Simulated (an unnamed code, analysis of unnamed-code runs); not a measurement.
# The vacancy V_Al in AlN (F-43m) at charge 0

How does the lattice of AlN (F-43m) respond to V_Al at charge 0, and which states lie at the filling edge? The model is a cell of 54 host atoms with 1 Al taken out.

Main program and level: unnamed code; plane-wave PAW DFT, PBE; relaxation and single points of a defect supercell.

## 1. The starting structure

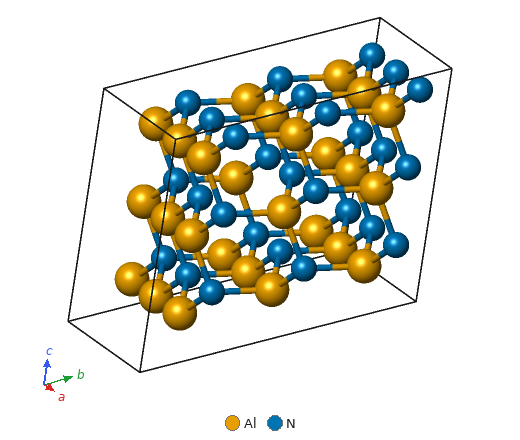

The starting structure, seen slightly off an axis (aluminium orange, nitrogen blue).

The cell holds 53 atoms: 26 Al and 27 N. Cell: a = 9.339 Å, b = 9.339 Å, c = 9.339 Å, α = 60.0°, β = 60.0°, γ = 60.0°. It derives from AlN (space group F-43m). Nearest the centre at fractional (0.333, 0.667, 0.667): N30 at 1.91 Å, N18 at 1.91 Å, N35 at 1.91 Å, N34 at 1.91 Å, Al29 at 3.11 Å, Al25 at 3.11 Å, Al17 at 3.11 Å, Al21 at 3.11 Å.

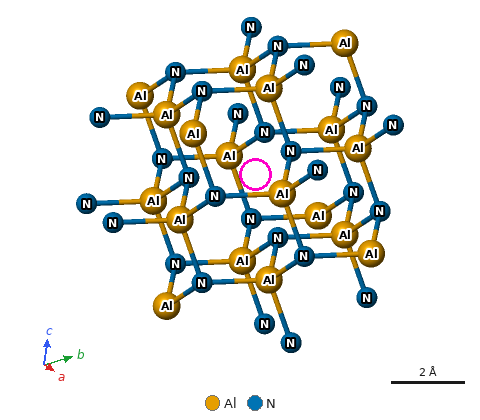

The atoms within 5 Å of the centre. A ring marks the centre wherever it is empty.

Coordinates:

```xyz
53
Lattice="0.0000 6.6037 6.6037 6.6037 0.0000 6.6037 6.6037 6.6037 0.0000" Properties=species:S:1:pos:R:3 pbc="T T T"
Al    0.0000    0.0000    0.0000
N     1.1006    1.1006    1.1006
Al    2.2012    2.2012    0.0000
N     3.3019    3.3019    1.1006
Al    4.4025    4.4025    0.0000
N     5.5031    5.5031    1.1006
Al    2.2012    0.0000    2.2012
N     3.3019    1.1006    3.3019
Al    4.4025    2.2012    2.2012
N     5.5031    3.3019    3.3019
Al    6.6037    4.4025    2.2012
N     7.7044    5.5031    3.3019
Al    4.4025    0.0000    4.4025
N     5.5031    1.1006    5.5031
Al    6.6037    2.2012    4.4025
N     7.7044    3.3019    5.5031
Al    8.8050    4.4025    4.4025
N     9.9056    5.5031    5.5031
Al    0.0000    2.2012    2.2012
N     1.1006    3.3019    3.3019
Al    2.2012    4.4025    2.2012
N     3.3019    5.5031    3.3019
Al    4.4025    6.6037    2.2012
N     5.5031    7.7044    3.3019
Al    2.2012    2.2012    4.4025
N     3.3019    3.3019    5.5031
Al    4.4025    4.4025    4.4025
N     5.5031    5.5031    5.5031
Al    6.6037    6.6037    4.4025
N     7.7044    7.7044    5.5031
Al    4.4025    2.2012    6.6037
N     5.5031    3.3019    7.7044
Al    6.6037    4.4025    6.6037
N     7.7044    5.5031    7.7044
N     9.9056    7.7044    7.7044
Al    0.0000    4.4025    4.4025
N     1.1006    5.5031    5.5031
Al    2.2012    6.6037    4.4025
N     3.3019    7.7044    5.5031
Al    4.4025    8.8050    4.4025
N     5.5031    9.9056    5.5031
Al    2.2012    4.4025    6.6037
N     3.3019    5.5031    7.7044
Al    4.4025    6.6037    6.6037
N     5.5031    7.7044    7.7044
Al    6.6037    8.8050    6.6037
N     7.7044    9.9056    7.7044
Al    4.4025    4.4025    8.8050
N     5.5031    5.5031    9.9056
Al    6.6037    6.6037    8.8050
N     7.7044    7.7044    9.9056
Al    8.8050    8.8050    8.8050
N     9.9056    9.9056    9.9056
```

Known beforehand: the electronic dielectric constant, 4.64, and the static one, 8.51, computed on the host (DFPT, PBEsol, on the r2SCAN cell), and a cell off the functional's own equilibrium shifts the ionic part.

The cell's shortest repeat is 9.3 Å.

The run is spin-polarised, with the moment locked to 3 μB.

## 2. Relaxation, PBE

Each atom starts 0.05 Å or so off its site in a random direction: a symmetric start keeps its symmetry, and would miss off-centre moves and Jahn–Teller distortions. Forces are taken at the zone centre alone. The moment is locked at 3 μB to get this spin state; other moments, where tried, are runs of their own.

The input, q0_M3.relax_smeared/input.yaml:

```yaml
crystal:
  lattice:
    - [0.0, 6.60374937, 6.60374937]
    - [6.60374937, 0.0, 6.60374937]
    - [6.60374937, 6.60374937, 0.0]
  atoms:
    - { symbol: Al, position: [0.0, 0.0, 0.0] }
    - { symbol: "N", position: [0.08333333, 0.08333333, 0.08333333] }
    - { symbol: Al, position: [0.0, 0.0, 0.33333333] }
    - { symbol: "N", position: [0.08333333, 0.08333333, 0.41666667] }
    - { symbol: Al, position: [0.0, 0.0, 0.66666667] }
    - { symbol: "N", position: [0.08333333, 0.08333333, 0.75] }
    - { symbol: Al, position: [0.0, 0.33333333, 0.0] }
    - { symbol: "N", position: [0.08333333, 0.41666667, 0.08333333] }
    - { symbol: Al, position: [0.0, 0.33333333, 0.33333333] }
    - { symbol: "N", position: [0.08333333, 0.41666667, 0.41666667] }
    - { symbol: Al, position: [0.0, 0.33333333, 0.66666667] }
    - { symbol: "N", position: [0.08333333, 0.41666667, 0.75] }
    - { symbol: Al, position: [0.0, 0.66666667, 0.0] }
    - { symbol: "N", position: [0.08333333, 0.75, 0.08333333] }
    - { symbol: Al, position: [0.0, 0.66666667, 0.33333333] }
    - { symbol: "N", position: [0.08333333, 0.75, 0.41666667] }
    - { symbol: Al, position: [0.0, 0.66666667, 0.66666667] }
    - { symbol: "N", position: [0.08333333, 0.75, 0.75] }
    - { symbol: Al, position: [0.33333333, 0.0, 0.0] }
    - { symbol: "N", position: [0.41666667, 0.08333333, 0.08333333] }
    - { symbol: Al, position: [0.33333333, 0.0, 0.33333333] }
    - { symbol: "N", position: [0.41666667, 0.08333333, 0.41666667] }
    - { symbol: Al, position: [0.33333333, 0.0, 0.66666667] }
    - { symbol: "N", position: [0.41666667, 0.08333333, 0.75] }
    - { symbol: Al, position: [0.33333333, 0.33333333, 0.0] }
    - { symbol: "N", position: [0.41666667, 0.41666667, 0.08333333] }
    - { symbol: Al, position: [0.33333333, 0.33333333, 0.33333333] }
    - { symbol: "N", position: [0.41666667, 0.41666667, 0.41666667] }
    - { symbol: Al, position: [0.33333333, 0.33333333, 0.66666667] }
    - { symbol: "N", position: [0.41666667, 0.41666667, 0.75] }
    - { symbol: Al, position: [0.33333333, 0.66666667, 0.0] }
    - { symbol: "N", position: [0.41666667, 0.75, 0.08333333] }
    - { symbol: Al, position: [0.33333333, 0.66666667, 0.33333333] }
    - { symbol: "N", position: [0.41666667, 0.75, 0.41666667] }
    - { symbol: "N", position: [0.41666667, 0.75, 0.75] }
    - { symbol: Al, position: [0.66666667, 0.0, 0.0] }
    - { symbol: "N", position: [0.75, 0.08333333, 0.08333333] }
    - { symbol: Al, position: [0.66666667, 0.0, 0.33333333] }
    - { symbol: "N", position: [0.75, 0.08333333, 0.41666667] }
    - { symbol: Al, position: [0.66666667, 0.0, 0.66666667] }
    - { symbol: "N", position: [0.75, 0.08333333, 0.75] }
    - { symbol: Al, position: [0.66666667, 0.33333333, 0.0] }
    - { symbol: "N", position: [0.75, 0.41666667, 0.08333333] }
    - { symbol: Al, position: [0.66666667, 0.33333333, 0.33333333] }
    - { symbol: "N", position: [0.75, 0.41666667, 0.41666667] }
    - { symbol: Al, position: [0.66666667, 0.33333333, 0.66666667] }
    - { symbol: "N", position: [0.75, 0.41666667, 0.75] }
    - { symbol: Al, position: [0.66666667, 0.66666667, 0.0] }
    - { symbol: "N", position: [0.75, 0.75, 0.08333333] }
    - { symbol: Al, position: [0.66666667, 0.66666667, 0.33333333] }
    - { symbol: "N", position: [0.75, 0.75, 0.41666667] }
    - { symbol: Al, position: [0.66666667, 0.66666667, 0.66666667] }
    - { symbol: "N", position: [0.75, 0.75, 0.75] }
  host:
    repeats: [3, 3, 3]
    atoms:
      - { symbol: Al, position: [0.0, 0.0, 0.0] }
      - { symbol: "N", position: [0.25, 0.25, 0.25] }
basis:
  ecutwfc: 420
  xc_grid: 2
hamiltonian:
  xc: pbe
  pseudopotentials: { kind: paw, paw: { folder: soft_1 } }
kpoints:
  mp_grid: { grid: [1, 1, 1] }
magnetization:
  spin_polarized: true
  initial_magnetization: 3
  spin_locking: { lock_magnetization: hard }
scf:
  occupations: { method: fermi_dirac, width: 0.01 }
  max_iter: 80
output:
  forces: true
  charged_corrections:
    epsilon: 4.64
    static_epsilon: 8.51
    defect_position: [0.333333, 0.666667, 0.666667]
relax:
  f_tol: 0.01
  max_steps: 80
  random_displacement: { amplitude: 0.05, seed: 6629 }
checkpoint:
  write: "../q0_M3.relax_smeared.run"
  compress: false
  write_wavefunctions: true
  write_every: 100000
```

Run with:

```bash
dft run input.yaml --threads 4 --pin off --max-ram 7536MiB --backend cpu --events-out ev --progress --plain --runs-dir out
```

Numbers of over 12 decimals in the logs are rounded to 6 here.

The log of the run:

```text
[... repeated set-up lines and file paths are left out, and long positions are rounded to six places ...]
Engine: dft, aarch64-unknown-linux-gnu
Pseudopotentials: kind: paw
Pseudopotential: Al, paw, valence charge 3, recommended cutoff 420 eV (normal), soft_1/Al.paw
Pseudopotential: N, paw, valence charge 5, recommended cutoff 420 eV (normal), soft_1/N.paw
Functional definition: PBE
  parameter kappa = 0.804
  parameter beta = 0.066725
  exchange = pbe_x(kappa = kappa, mu = beta*pi^2/3)
  correlation = pbe_c(beta = beta)
Crystal: 53 atoms, lattice volume = 575.972 Å³
Basis set: ecut = 420 eV, 11191 PW (Γ), exchange–correlation on 128×128×128 points (8 copies of the dense FFT grid, shifted against one another)
Bands: 161, of which v1, the nominal top of the filled ones, is band 107 counted from 1 (106 counted from 0)
Symmetry: 1 space group operations
k-points: 1
Non-local potential: Al, projectors of the file, l = 0: 2, l = 1: 2, l = 2: 1
Non-local potential: N, projectors of the file, l = 0: 2, l = 1: 2, l = 2: 1
PAW form: soft (Blöchl's): semilocal exchange-correlation on the pseudo side does not see the compensation charge
PAW one-centre angular grid: Al, 110 points (default); XC on 64 Gauss nodes
PAW one-centre angular grid: N, 110 points (default); XC on 64 Gauss nodes
Initial density: superposition of atomic densities (chi_scale 0.1, normalization cell, long waves kept (reshape's long-wave potential 0.14 eV rms))
Starting moments: Σ|m| = 3 μB on 53 of 53 sites
Initial wavefunctions: pseudopotential atomic-orbital guess
Functional: x = pbe(κ = 0.804, μ = 0.219515), c = pbe(β = 0.066725)
SCF iter   1: F=—  HF=-24438.334575 eV  |F-HF|=—  |Δ(HF+E_count)|=         —  Δρ=7.13e-2 (↑6.88e-2 ↓7.13e-2)  dr2=1.30e2  dr2_m=1.54e0  M=3.000 μB ∫|m|=3.048 μB  β_m=0.30  ethr=3.10e-3  ⟨swp⟩=6.0  Hψ=1426  notcnv=0  defer=52
preconditioner: auto → Resta (q_TF=auto, 2.311 Å⁻¹)  ε∞=3.7  [insulator: Δε(μ)=1.373 eV  Ē_g=13.711 eV  σ=0.010 eV  W_gap=1.00  n_scr=112 (ndim 8)  ℏωp=22.6 eV  f_vac=0.000  D(μ)=0.00/eV (n_scr^D=0)  ε∞_Penn≈3.7]
spin=Collinear: Resta preconditioning applied to the charge; magnetization (m = ρ↑ − ρ↓) channel mixes plain (no charge-response kernel on spin).
SCF iter   2: F=—  HF=-24409.031883 eV  |F-HF|=—  |Δ(HF+E_count)|=    2.93e1  Δρ=3.60e-2 (↑3.43e-2 ↓3.60e-2)  dr2=3.13e1  dr2_m=7.35e-1  M=3.000 μB ∫|m|=3.037 μB  β_m=0.43  ethr=3.10e-3  ⟨swp⟩=2.5  Hψ=602  notcnv=0  defer=98
SCF iter   3: F=—  HF=-24401.084263 eV  |F-HF|=—  |Δ(HF+E_count)|=    7.95e0  Δρ=1.51e-2 (↑1.43e-2 ↓1.51e-2)  dr2=2.61e0  dr2_m=1.24e-1  M=3.000 μB ∫|m|=3.109 μB  β_m=0.69  ethr=3.10e-3  ⟨swp⟩=2.5  Hψ=521  notcnv=0  defer=98
SCF iter   4: F=—  HF=-24400.959106 eV  |F-HF|=—  |Δ(HF+E_count)|=   1.25e-1  Δρ=2.72e-3 (↑2.72e-3 ↓2.71e-3)  dr2=1.60e-1  dr2_m=2.87e-3  M=3.000 μB ∫|m|=3.234 μB  β_m=0.61  ethr=1.22e-3  ⟨swp⟩=2.0  Hψ=385  notcnv=0  defer=98
SCF iter   5: F=—  HF=-24400.948760 eV  |F-HF|=—  |Δ(HF+E_count)|=   1.03e-2  Δρ=9.33e-4 (↑8.61e-4 ↓9.33e-4)  dr2=1.57e-2  dr2_m=3.38e-4  M=3.000 μB ∫|m|=3.251 μB  β_m=0.69  ethr=7.49e-5  ⟨swp⟩=2.5  Hψ=483  notcnv=0  defer=98
SCF iter   6: F=—  HF=-24400.955495 eV  |F-HF|=—  |Δ(HF+E_count)|=   6.74e-3  Δρ=3.98e-4 (↑3.42e-4 ↓3.98e-4)  dr2=2.86e-3  dr2_m=5.00e-5  M=3.000 μB ∫|m|=3.260 μB  β_m=0.78  ethr=7.39e-6  ⟨swp⟩=2.0  Hψ=411  notcnv=0  defer=98
SCF iter   7: F=—  HF=-24400.956832 eV  |F-HF|=—  |Δ(HF+E_count)|=   1.34e-3  Δρ=2.58e-4 (↑2.08e-4 ↓2.58e-4)  dr2=1.36e-3  dr2_m=1.82e-5  M=3.000 μB ∫|m|=3.263 μB  β_m=0.66  ethr=1.34e-6  ⟨swp⟩=2.0  Hψ=433  notcnv=0  defer=98
SCF iter   8: F=—  HF=-24400.957182 eV  |F-HF|=—  |Δ(HF+E_count)|=   3.50e-4  Δρ=4.07e-5 (↑4.07e-5 ↓4.03e-5)  dr2=3.01e-5  dr2_m=1.62e-6  M=3.000 μB ∫|m|=3.264 μB  β_m=0.82  ethr=6.38e-7  ⟨swp⟩=2.0  Hψ=455  notcnv=0  defer=98
SCF iter   9: F=—  HF=-24400.957199 eV  |F-HF|=—  |Δ(HF+E_count)|=   1.67e-5  Δρ=3.16e-5 (↑2.51e-5 ↓3.16e-5)  dr2=2.07e-5  dr2_m=2.97e-7  M=3.000 μB ∫|m|=3.264 μB  β_m=0.66  ethr=1.41e-8  ⟨swp⟩=2.0  Hψ=437  notcnv=0  defer=98
SCF iter  10: F=-24400.957196 eV  HF=-24400.957195 eV  |F-HF|=1.92e-7  |Δ(HF+E_count)|=   3.38e-6  Δρ=6.11e-6 (↑5.17e-6 ↓6.11e-6)  dr2=4.77e-7  dr2_m=3.76e-8  M=3.000 μB ∫|m|=3.264 μB  ethr=1.17e-9  ⟨swp⟩=2.0  Hψ=941  notcnv=0
SCF 1 converged in 10 iterations: F = -24400.957196 eV  dr2 = 4.77e-7
  greatest PAW one-centre occupation: 0.810 electrons in one spin orbital (limit 2), on the N atom at site 29 (counted from 0), in its partial waves of l = 0
relax step   1: F+E_penalty+E_count = -24400.95719555 eV  Δ(F+E_penalty+E_count) = +0.000e0 eV  max|allowed force component| = 1.823e0 eV/Å  Δτ_max = 0.0000 Å  (10 SCF iters, dr2 threshold 2.50e-6 eV, accepted)
[... the SCF cycles and remarks between the steps are left out from here to the last step ...]
relax step   2: F+E_penalty+E_count = -24402.71738311 eV  Δ(F+E_penalty+E_count) = -1.760e0 eV  max|allowed force component| = 1.007e0 eV/Å  Δτ_max = 0.1967 Å  (7 SCF iters, dr2 threshold 1.00e-4 eV, accepted)
relax step   3: F+E_penalty+E_count = -24403.27716347 eV  Δ(F+E_penalty+E_count) = -5.598e-1 eV  max|allowed force component| = 3.903e-2 eV/Å  Δτ_max = 0.0933 Å  (6 SCF iters, dr2 threshold 6.34e-5 eV, accepted)
relax step   4: F+E_penalty+E_count = -24403.27716889 eV  Δ(F+E_penalty+E_count) = -5.420e-6 eV  max|allowed force component| = 3.949e-2 eV/Å  Δτ_max = 0.0000 Å  (4 SCF iters, accepted)
SCF iter   1: F=—  HF=-24403.277400 eV  |F-HF|=—  |Δ(HF+E_count)|=         —  Δρ=4.19e-4 (↑2.24e-4 ↓4.19e-4)  dr2=9.91e-4  dr2_m=3.00e-4  M=3.000 μB ∫|m|=3.251 μB  β_m=0.30  ethr=6.69e-6  ⟨swp⟩=6.5  Hψ=947  notcnv=0  defer=98
SCF iter   2: F=—  HF=-24403.277485 eV  |F-HF|=—  |Δ(HF+E_count)|=   8.49e-5  Δρ=2.82e-4 (↑1.53e-4 ↓2.82e-4)  dr2=3.70e-4  dr2_m=1.53e-4  M=3.000 μB ∫|m|=3.251 μB  β_m=0.55  ethr=4.65e-7  ⟨swp⟩=1.5  Hψ=454  notcnv=0  defer=98
SCF iter   3: F=—  HF=-24403.277658 eV  |F-HF|=—  |Δ(HF+E_count)|=   1.73e-4  Δρ=7.05e-5 (↑4.00e-5 ↓7.05e-5)  dr2=3.73e-5  dr2_m=8.81e-6  M=3.000 μB ∫|m|=3.251 μB  β_m=0.55  ethr=1.74e-7  ⟨swp⟩=2.0  Hψ=432  notcnv=0  defer=98
SCF iter   4: F=—  HF=-24403.278166 eV  |F-HF|=—  |Δ(HF+E_count)|=   5.08e-4  Δρ=2.34e-5 (↑1.37e-5 ↓2.34e-5)  dr2=3.27e-6  dr2_m=8.29e-7  M=3.000 μB ∫|m|=3.251 μB  β_m=0.72  ethr=1.75e-8  ⟨swp⟩=2.0  Hψ=421  notcnv=0  defer=98
SCF iter   5: F=—  HF=-24403.278168 eV  |F-HF|=—  |Δ(HF+E_count)|=   1.57e-6  Δρ=7.47e-6 (↑6.92e-6 ↓7.47e-6)  dr2=1.13e-6  dr2_m=3.44e-8  M=3.000 μB ∫|m|=3.251 μB  β_m=0.62  ethr=1.53e-9  ⟨swp⟩=2.0  Hψ=429  notcnv=0  defer=98
iter 6 did not close the SCF: its close was put off for a magnetic moment that had not settled (scf_convergence_deferred on its scf_iter line)
SCF iter   6: F=-24403.278168 eV  HF=-24403.278168 eV  |F-HF|=1.70e-8  |Δ(HF+E_count)|=   1.73e-7  Δρ=1.89e-6 (↑1.75e-6 ↓1.89e-6)  dr2=2.79e-8  dr2_m=1.04e-8  M=3.000 μB ∫|m|=3.251 μB  β_m=0.81  ethr=4.69e-11  ⟨swp⟩=2.5  Hψ=945  notcnv=0
SCF iter   7: F=-24403.278168 eV  HF=-24403.278168 eV  |F-HF|=4.01e-9  |Δ(HF+E_count)|=   2.52e-8  Δρ=6.54e-7 (↑6.54e-7 ↓6.01e-7)  dr2=7.40e-9  dr2_m=3.21e-10  M=3.000 μB ∫|m|=3.251 μB  ethr=1.31e-11  ⟨swp⟩=1.0  Hψ=759  notcnv=0
SCF 5 converged in 7 iterations: F = -24403.278168 eV  dr2 = 7.40e-9
relax step   5: F+E_penalty+E_count = -24403.27816756 eV  Δ(F+E_penalty+E_count) = -9.987e-4 eV  max|allowed force component| = 4.403e-3 eV/Å  Δτ_max = 0.0078 Å  (7 SCF iters, accepted)
NSCF: frozen V_eff on 1 k-points
the band table was solved once a step of the walk had ended and its energy, with any forces and stress, was formed, with the checks that follow a solve (1760 applications of the Hamiltonian). They found nothing against the state; [...]
SCF converged after 7 iterations
Stability checked in part: among states of this total moment the steps that led to this state did not find it unstable. No probe was made; neither looks for a lower state of another moment (fixed_total_moment; see scf.lower_state_search)
Magnetization: 3.0000 μB (108.0000 up, 105.0000 down)
Absolute magnetization: 3.2561 μB (∫|ρ↑−ρ↓|, with the PAW one-centre terms)
Spin contamination: 0.0171 ħ² per cell (⟨S²⟩ above its minimum at these occupations)
Per-site moments (μB) at R_I (Å): [(4.4129049197043904e-5, 0.786772), (-0.000447353, 0.786233), (4.417422423330648e-5, 0.786786), [... 50 left out ...]
Free energy (F): -24403.278168 eV
Harris-Foulkes:  -24403.278168 eV  (|F-HF|=4.01e-9)
Internal energy: -24403.278168 eV  (E = F + TS)
E sigma→0 (E₀):  -24403.278168 eV
Fermi energy:    7.243935 (↑ 8.563193, ↓ 7.137113) eV
--- Per-component energies (eV) ---
  E_band       = 310.021897
  E_kinetic    = 4192.638777
  E_local      = -5944.201420  (includes V_loc(G=0)·N_el)
  E_nonlocal   = 1190.416723
  E_hartree    = 2180.481416
  E_xc         = -2625.353044
  E_vxc        = -2844.152606  (∫ρ·V_xc dr)
  E_paw        = -15671.668227  (= ΣΔE_a)
  E_vpaw       = -645.665988  (= ΣTr[D̂ρ^β])
  E_aug_tail   = 0.023087  (compensation charges beyond the density's cutoff)
  E_ewald      = -7725.615479
  E_smearing   = -0.000000  (= −TS)
  E_closure    = -0.000000  (closes the sum)
  Σ components = -24403.278168   (vs F -24403.278168, Δ=0.00e0)
--- Forces (eV/Å), atoms counted from 1 ---
  atom   1  Al    -0.00007122    -0.00003808     0.00023603
  atom   2  N      0.00095343    -0.00053456    -0.00008820
  [... 10 atoms left out ...]
  atom  13  Al    -0.00005497     0.00202001     0.00108759
  [... 4 atoms left out ...]
  atom  18  N      0.00040135     0.00001916    -0.00234990
  [... 4 atoms left out ...]
  atom  23  Al    -0.00079123     0.00178060    -0.00169129
  [... 1 atom left out ...]
  atom  25  Al     0.00174257     0.00094449    -0.00007164
  [... 4 atoms left out ...]
  atom  30  N     -0.00126003    -0.00013145    -0.00136055
  atom  31  Al     0.00049323     0.00032958     0.00440274
  [... 2 atoms left out ...]
  atom  34  N     -0.00103290     0.00083499     0.00071781
  atom  35  N      0.00030810    -0.00029092     0.00075533
  [... 10 atoms left out ...]
  atom  46  Al    -0.00118444     0.00181039     0.00111117
  [... 5 atoms left out ...]
  atom  52  Al     0.00204127     0.00034076     0.00023383
  [... 1 atom left out ...]
  max |Σ_I F_I| component: 3.26e-5 eV/Å
--- Band table (eV) ---
  k-point 0 ↑: bands = ["-8.4178", "-7.1699", "-7.1699", "-7.1698", [... 153 left out ...] "16.9189", "16.9190", "16.9191", "17.9092"]
  k-point 0 ↓: bands = ["-8.3415", "-7.0716", "-7.0630", "-7.0629", [... 153 left out ...] "16.9598", "16.9598", "16.9599", "17.9071"]
--- Relaxed structure (5 steps of the walk, 5 accepted, 0 SCFs on fresh bases) ---
  F+E_penalty+E_count = -24403.27816756 eV   max|allowed force component| = 4.403e-3 eV/Å
  atoms:
    - { symbol: Al, position: [0.000223, -7.63883840271849e-6, -0.000324] }
    - { symbol: N, position: [0.083380, 0.083478, 0.083168] }
    [... 10 atoms left out ...]
    - { symbol: Al, position: [0.000574, 0.665133, 0.002659] }
    [... 4 atoms left out ...]
    - { symbol: N, position: [0.050890, 0.760994, 0.760645] }
    [... 4 atoms left out ...]
    - { symbol: Al, position: [0.331724, 0.002996, 0.664792] }
    [... 1 atom left out ...]
    - { symbol: Al, position: [0.331715, 0.334004, 0.002655] }
    [... 4 atoms left out ...]
    - { symbol: N, position: [0.427565, 0.384323, 0.760655] }
    - { symbol: Al, position: [0.331697, 0.665091, 0.002678] }
    [... 2 atoms left out ...]
    - { symbol: N, position: [0.427535, 0.760994, 0.383970] }
    - { symbol: N, position: [0.427582, 0.760976, 0.760673] }
    [... 10 atoms left out ...]
    - { symbol: Al, position: [0.669560, 0.334019, 0.664805] }
    [... 5 atoms left out ...]
    - { symbol: Al, position: [0.669588, 0.665109, 0.664794] }
    [... 1 atom left out ...]
```

It took 20 s on 4 threads of Arm Neoverse V2, shared host; peak memory 0.87 GiB; 75 s of CPU time.

[end of part 1 of 2]

[Logs are printed without paths, hosts, clocks, repeated set-up lines and the standing remarks that a program may print on its own settings, such as how far it seeks lower states.]

[Hosts, paths, dates, database ids (printed as entryN), source tags and the programs' standing remarks are cut or masked in the printed files.]

[A defect's name tells the site on which it was built; relaxed atoms can leave that site.]

[For some hosts the program warned that the k-mesh of the response run may be too coarse for force constants and the static dielectric constant; such warnings are not shown here.]
